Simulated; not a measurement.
# The substitutional impurity Mn_B in BP (F-43m) at charge −2, part 2 of 2

Aim: the structure, spin and electronic states of Mn_B in BP (F-43m) with charge −2. The model is a cell of 54 host atoms with 1 B taken out and 1 Mn put in.

Plane-wave PAW DFT, r2SCAN; relaxation and single points of a defect supercell at fixed charge in a uniform background.

So far: Set-up; Relaxation, r2SCAN.

### Step 2. Relaxation, r2SCAN (continued)

Level of this step: plane-wave PAW DFT, r2SCAN; relaxation of all atoms of a defect supercell at fixed charge in a uniform background; PAW set soft_1.

Step by step:

```csv
step,energy less that of the first step (eV),largest force component (eV/Å)
1,0.0000,4.0228
2,-2.7161,1.2425
3,-3.2428,0.0822
4,-3.2449,0.0182
5,-3.2449,0.0180
```

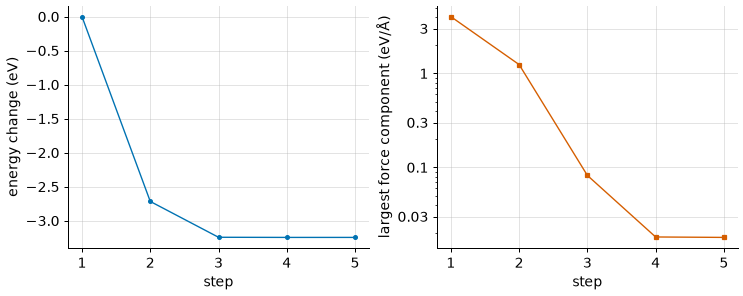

Energy and largest force along the relaxation.

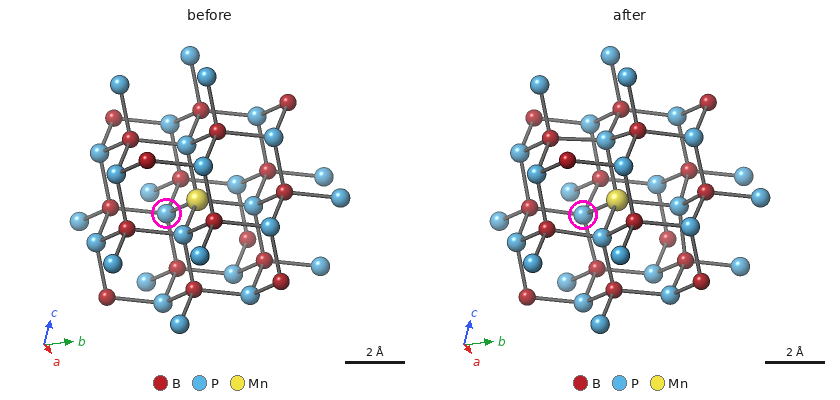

Before and after: the atoms that start within 5 Å of the centre. P22, which moves most, is ringed if it is among them.

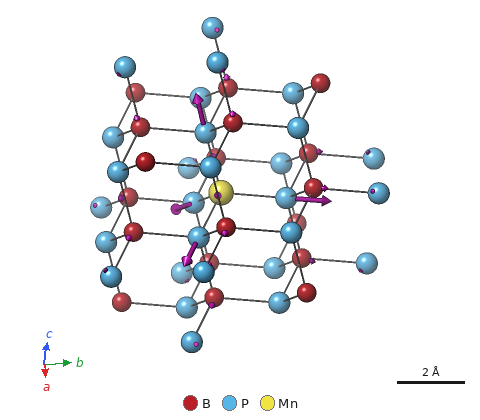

Displacements in the relaxation from the typed sites near the centre, exaggerated; the longest in the cell stands for 0.22 Å.

The atoms that moved most (Å, from the sites as typed, ahead of the random displacement):

| atom | dx | dy | dz | length |
| --- | --- | --- | --- | --- |
| P22 | -0.126 | -0.126 | -0.126 | 0.218 |
| P28 | 0.110 | -0.103 | 0.110 | 0.187 |
| P40 | -0.099 | 0.108 | 0.104 | 0.180 |
| P24 | 0.104 | 0.105 | -0.098 | 0.178 |
| B41 | -0.026 | -0.011 | -0.027 | 0.039 |
| B53 | 0.024 | -0.012 | 0.025 | 0.037 |
| B29 | -0.012 | -0.023 | -0.026 | 0.037 |
| Mn47 | -0.019 | -0.026 | -0.017 | 0.036 |

The largest force component ends at 0.0180 eV/Å, within the tolerance of 0.02 eV/Å. The energy fell by 3.24 eV, counted from the randomly displaced start.

Neighbours of Mn47 at the end:

```
atom  distance (Å)
 P22         2.147
 P28         2.157
 P40         2.158
 P24         2.158
 B45         3.210
 B29         3.212
 B41         3.220
 B51         3.232
 B35         3.232
  B9         3.238
 B25         3.241
  B5         3.242
 B37         3.244
 B53         3.268
 B11         3.269
 B43         3.269
```

### Step 3. Single point

This run also reports how far each state near the gap is spread, and the spin density at the nuclei.

Contents of qm2_M4.point/input.yaml:

```yaml
crystal:
  checkpoint: "../qm2_M4.relax.run"
  host: checkpoint
total_charge: -2
basis:
  ecutwfc: 500
  xc_grid: 2
hamiltonian:
  xc: r2scan
  pseudopotentials: { kind: paw, paw: { folder: soft_1 } }
kpoints:
  mp_grid: { grid: [2, 2, 2], shift: [0.5, 0.5, 0.5] }
magnetization:
  spin_polarized: true
  initial_magnetization: 4
  spin_locking: { lock_magnetization: hard }
scf:
  occupations: { method: fixed }
  max_iter: 80
output:
  forces: true
  eigenvalues: true
  charged_corrections:
    epsilon: 9.31
    static_epsilon: 9.42
    defect_position: [0.666667, 0.333333, 0.666667]
  eigenstates: { localisation: true }
  populations: true
  efg: {}
checkpoint:
  read: "../qm2_M4.relax.run"
  write: "../qm2_M4.point.run"
  compress: false
  write_wavefunctions: false
  write_every: 100000
```

On the command line:

```bash
$ dft run input.yaml --threads 4 --pin off --max-ram 7536MiB --backend cpu --events-out ev --progress --plain --runs-dir out
```

Numbers of over 12 decimals in the logs are rounded to 6 here.

Output:

```text
[...]
crystal.checkpoint: the structure is that of <dir>, a `relax` run, at its step 5: its result, under r2scan at a charge of -2 e; 54 atoms read, 1 with a starting moment; crystal.structure_sha256 for this input is
[...]
Crystal: 54 atoms, lattice volume = 630.129 Å³
Basis set: ecut = 500 eV, 16049 PW (Γ), exchange–correlation on 144×144×144 points (8 copies of the dense FFT grid, shifted against one another)
Bands: 171, of which v1, the nominal top of the filled ones, is band 115 counted from 1 (114 counted from 0)
Symmetry: 1 space group operations
[...]
k-points: 4 of 8 (time reversal used)
[...]
Stability of the state it starts from, as read at its close in the collinear treatment: not read, because the mixer in use, unlike msr1, does not test its closes by its own steps (another_mixer); its run was given moments
Starting moments: Σ|m| = 4 μB on 1 of 54 sites; this step starts from the density that it was given
[...]
SCF iter   1: F=—  HF=-28472.887965 eV  |F-HF|=—  |Δ(HF+E_count)|=         —  Δρ=2.33e-6 (↑1.51e-6 ↓2.33e-6)  dr2=5.40e-8  dr2_τ=1.49e-10  dr2_m=1.06e-9  M=4.000 μB ∫|m|=4.875 μB  β_m=1.20  ethr=7.42e-11  ⟨swp⟩=3.4  Hψ=3233  notcnv=0
[...]
SCF iter   2: F=-28472.887965 eV  HF=-28472.887965 eV  |F-HF|=2.46e-8  |Δ(HF+E_count)|=   1.64e-8  Δρ=2.17e-6 (↑1.40e-6 ↓2.17e-6)  dr2=4.57e-8  dr2_τ=1.27e-10  dr2_m=9.32e-10  M=4.000 μB ∫|m|=4.875 μB  ethr=2.35e-11  ⟨swp⟩=3.0  Hψ=3232  notcnv=0
SCF 1 converged in 2 iterations: F = -28472.887965 eV  dr2 = 4.57e-8
[...]
this state was not tested for a lower state beside it, because the mixer in use, unlike msr1, does not test its closes by its own steps (another_mixer; see scf.mixing.algorithm and scf.lower_state_search)
SCF converged after 2 iterations
Magnetization: 4.0000 μB (117.0000 up, 113.0000 down)
Absolute magnetization: 4.8787 μB (∫|ρ↑−ρ↓|, with the PAW one-centre terms)
[...]
Per-site moments (μB) at R_I (Å): [(-0.00306155, 0.810552), (0.00765422, 0.792162), (-0.00268017, 0.810352), [... 51 left out ...]
Free energy (F): -28472.887965 eV
[...]
Internal energy: -28472.887965 eV  (E = F + TS)
E sigma→0 (E₀):  -28472.887965 eV
Fermi energy:    11.004081 (↑ 10.869994, ↓ 11.004081) eV
[...]
--- Forces (eV/Å), atoms counted from 1 ---
  atom   1  B     -0.00008855     0.00148346    -0.00046022
  atom   2  P     -0.00220449     0.00162446    -0.00651673
  [... 2 atoms left out ...]
  atom   5  B      0.00161111    -0.00063332    -0.00160618
  [... 16 atoms left out ...]
  atom  22  P     -0.00618276    -0.00910382    -0.00657206
  [... 1 atom left out ...]
  atom  24  P     -0.00050645     0.00205770    -0.01217938
  [... 3 atoms left out ...]
  atom  28  P      0.00107969    -0.00932066     0.00283767
  [... 6 atoms left out ...]
  atom  35  B     -0.00014268     0.00245179    -0.00570335
  [... 1 atom left out ...]
  atom  37  B     -0.00369912     0.00260388     0.00461738
  [... 2 atoms left out ...]
  atom  40  P     -0.00211663     0.00690957     0.00025999
  [... 2 atoms left out ...]
  atom  43  B     -0.00456434     0.00122627     0.00472063
  [... 3 atoms left out ...]
  atom  47  Mn     0.00235550     0.00347612     0.00718387
  [... 3 atoms left out ...]
  atom  51  B     -0.00374486     0.00223018    -0.00685336
  [... 3 atoms left out ...]
  max |Σ_I F_I| component: 2.46e-3 eV/Å
--- PAW observables at the nuclei: V_zz in 10²¹ V/m², potentials from the cell's mean, atoms counted from 1 ---
  [... 8 lines on atoms farther from the defect left out ...]
  atom   5  B  V_zz =    -0.292283   η = 0.8640   by run symmetry: allowed
            electrostatic potential = -326.278939 V   contact ρ = 485.162455 e/Å³   contact ρ_s (e/Å³): all electrons +0.029833, valence +0.043308
  [... 32 lines on atoms farther from the defect left out ...]
  atom  22  P  V_zz =    -8.658788   η = 0.0022   by run symmetry: allowed
[...]
atom  24  P  V_zz =    -8.738674   η = 0.0047   by run symmetry: allowed
[...]
atom  28  P  V_zz =    -8.787972   η = 0.0106   by run symmetry: allowed
[...]
atom  35  B  V_zz =    -0.285891   η = 0.8657   by run symmetry: allowed
[...]
atom  37  B  V_zz =    -0.297143   η = 0.8669   by run symmetry: allowed
[...]
atom  40  P  V_zz =    -8.750192   η = 0.0052   by run symmetry: allowed
[...]
atom  43  B  V_zz =    -0.274656   η = 0.7470   by run symmetry: allowed
[...]
atom  47  Mn V_zz =    -1.210822   η = 0.5859   by run symmetry: allowed
[...]
atom  51  B  V_zz =    -0.287209   η = 0.8737   by run symmetry: allowed
[...]
--- Charged-cell corrections in eV (Makov–Payne, q = -2.000 e, ε = 9.310 of the electrons, 9.420 with the ions) ---
[...]
E_corr1          = +1.042146  (monopole, q²α_M/2εL)
  F Makov-Payne    = n/a  (the rows are of the electrons' constant alone; dft place-levels tells what screens the charge)
[...]
--- Band table (eV; the first three rows and the last of 8) ---
[...]
[... further k-points left out ...]
--- Löwdin populations: 54 sites ---
  site symbol       q [e]    m [muB]
     0      B      3.6580    -0.0087
     1      P      4.2972     0.0086
  [... 2 atoms left out ...]
     4      B      3.6777     0.0219
  [... 16 atoms left out ...]
    21      P      4.6964     0.0727
  [... 1 atom left out ...]
    23      P      4.7010     0.0763
  [... 3 atoms left out ...]
    27      P      4.7010     0.0760
  [... 6 atoms left out ...]
    34      B      3.6782     0.0204
  [... 1 atom left out ...]
    36      B      3.6786     0.0200
  [... 2 atoms left out ...]
    39      P      4.7010     0.0762
  [... 2 atoms left out ...]
    42      B      3.6793     0.0230
  [... 3 atoms left out ...]
    46     Mn     14.3050     3.5158
  [... 3 atoms left out ...]
    50      B      3.6792     0.0181
  [... 3 atoms left out ...]
  spilling = 0.009587 (of n_electrons = 230.000000)
```

The job ended after 62 s (4 threads of Arm Neoverse V1, shared host; peak memory 3.1 GiB).

From eigenstates.tsv, first k-point; energies on the run's zero. The participation number counts the atoms that a state is spread over, of 54; bands count from 0.

```
spin  band  energy (eV)  occupation  participation  largest share on  share
down   107        8.528        1.00           25.1              Mn47   0.11
down   108        8.535        1.00           25.4              Mn47   0.11
down   109        8.726        1.00           13.5              Mn47   0.18
down   110        9.200        1.00           29.5              Mn47   0.13
down   111        9.212        1.00           29.2              Mn47   0.13
down   112       10.961        1.00            8.3              Mn47   0.33
down   113       11.030        0.00           11.2              Mn47   0.28
down   114       11.257        0.00           51.1              Mn47   0.03
down   115       11.432        0.00           30.8              Mn47   0.13
down   116       11.458        0.00           29.7              Mn47   0.13
down   117       11.567        0.00           43.2              Mn47   0.04
  up   111        8.352        1.00            4.7              Mn47   0.45
  up   112        8.875        1.00           45.0              Mn47   0.05
  up   113        8.876        1.00           45.1              Mn47   0.05
  up   114       10.265        1.00            6.7              Mn47   0.33
  up   115       10.864        1.00            7.9              Mn47   0.29
  up   116       10.870        1.00            7.8              Mn47   0.29
  up   117       11.309        0.00           51.7                P2   0.03
  up   118       11.313        0.00           51.7               P16   0.03
  up   119       11.325        0.00           50.0               P14   0.03
  up   120       11.556        0.00           45.7               P46   0.03
  up   121       11.559        0.00           45.7               B27   0.03
```

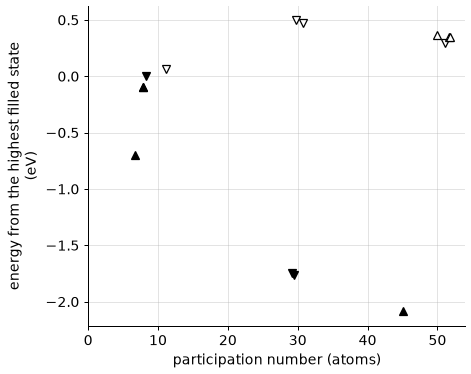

States next to the filling edge at the first k-point: energy against spread. Filled marks are occupied, open marks empty; triangles up and down are the spins.

Under r2SCAN at the first k-point of a 2×2×2 shifted mesh, the highest filled state is spin down, spread over 8 of 54 atoms, and the lowest empty one, 0.07 eV above it, is spin down, spread over 11 of 54 atoms.

Löwdin populations of the atoms near the centre, and their excess over far atoms of the same element, which can also hold differences between inequivalent host sites (the log counts sites from 0):

```
atom  distance from the centre (Å)  electrons  excess
Mn47                          0.04     14.305       -
 P24                          2.14      4.701   0.388
 P40                          2.15      4.701   0.388
 P28                          2.15      4.701   0.388
 P22                          2.18      4.696   0.383
 B35                          3.24      3.678   0.020
 B51                          3.24      3.679   0.021
 B37                          3.24      3.679   0.020
```

The largest moments in the atoms' spheres: Mn47 2.96, B5 0.02, B43 0.02, B35 0.02, B37 0.01, B11 0.01 μB.

Contact couplings A = (2/3) μ0 ge μB gN μN ρs / (2S h), for each element's most abundant magnetic isotope:

```
atom  isotope  distance from the centre (Å)  contact spin density (e/Å³)  A (MHz)
 P22      31P                          2.18                       -0.574    -38.5
 P28      31P                          2.15                       -0.503    -33.7
 P40      31P                          2.15                       -0.483    -32.4
 P24      31P                          2.14                       -0.477    -32.0
Mn47     55Mn                          0.04                       -0.594    -24.3
 P20      31P                          4.94                        0.340     22.8
  P4      31P                          4.94                        0.334     22.4
 P34      31P                          4.94                        0.317     21.2
 P16      31P                          4.94                        0.295     19.8
 P32      31P                          4.94                        0.293     19.7
```

From the caveats of place-levels on the r2SCAN run of this state at a 2×2×2 shifted mesh, each cut to its opening words:

- charge −2 (4 μB): it parts from the run at its places by a charge that spreads by about 1.8 Å along one vector (1.4 Å or more is wide), by its potential at epsilon 9.31, taken [...]
- charge −2 (4 μB): its alignment with the host at atomic sites is doubtful: the mean over the far sites moves by +0.1874 eV from their farther parts to their nearer, more than [...]
- charge −2 (4 μB): flagged: stability check not made

### Step 4. Outcome

| Property | Result |
| --- | --- |
| charge | −2 |
| total moment | 4.00 μB, locked in the input |
| energy over the lowest state of this charge, uncorrected | 0.15 eV |
| energy gained in the first finished relaxation of this state as set up | 3.24 eV, from the randomly displaced start |
| largest displacement from the ideal sites | 0.22 Å |
| neighbours of Mn47 | P 2.15, P 2.16, P 2.16, P 2.16, B 3.21, B 3.21, B 3.22, B 3.23, B 3.23, B 3.24, B 3.24, B 3.24, B 3.24, B 3.27 Å |
| move of Mn47 off its site | 0.04 Å |
| highest filled state at the first k-point | spin down, spread over 8 of 54 atoms |
| lowest empty state at the first k-point | 0.07 eV above it, spin down, spread over 11 of 54 atoms |
| largest moment in an atom's sphere | 2.96 μB on Mn47 |

At charge −2 the cell relaxes by 3.24 eV from its start (a figure that depends in part on that start) in its first finished relaxation; after the last one (r2SCAN) atoms stand up to 0.22 Å from the ideal sites; at the first k-point the highest filled state is spread over 8 of 54 atoms and the lowest empty one lies 0.07 eV above it. place-levels (r2SCAN) holds charge −2 at 0 μB (lowest), 2 μB (0.08 eV over the lowest) and 4 μB (0.11 eV over the lowest), and puts (−1/−2) at 1.41 eV (with band filling) (no change of the lowest state) above the valence top, with a gap of 1.41 eV. Another run of this charge, with another spin or start, lies 0.15 eV lower under r2SCAN at a 2×2×2 shifted mesh, a margin that sampling or further relaxation can turn. The energy fell by 3.245 eV from the randomly displaced start; against the sites as typed, P22 ends farthest off, by 0.22 Å. Keep in mind: r2SCAN makes the gap too small and tends to spread out bound carriers.

[Logs are printed without paths, hosts, clocks, repeated set-up lines and the standing remarks that a program may print on its own settings, such as how far it seeks lower states.]

[Hosts, paths, dates, database ids (printed as entryN), source tags and the programs' standing remarks are cut or masked in the printed files.]

[A defect's name tells the site on which it was built; relaxed atoms can leave that site.]

[For some hosts the program warned that the k-mesh of the response run may be too coarse for force constants and the static dielectric constant; such warnings are not shown here.]
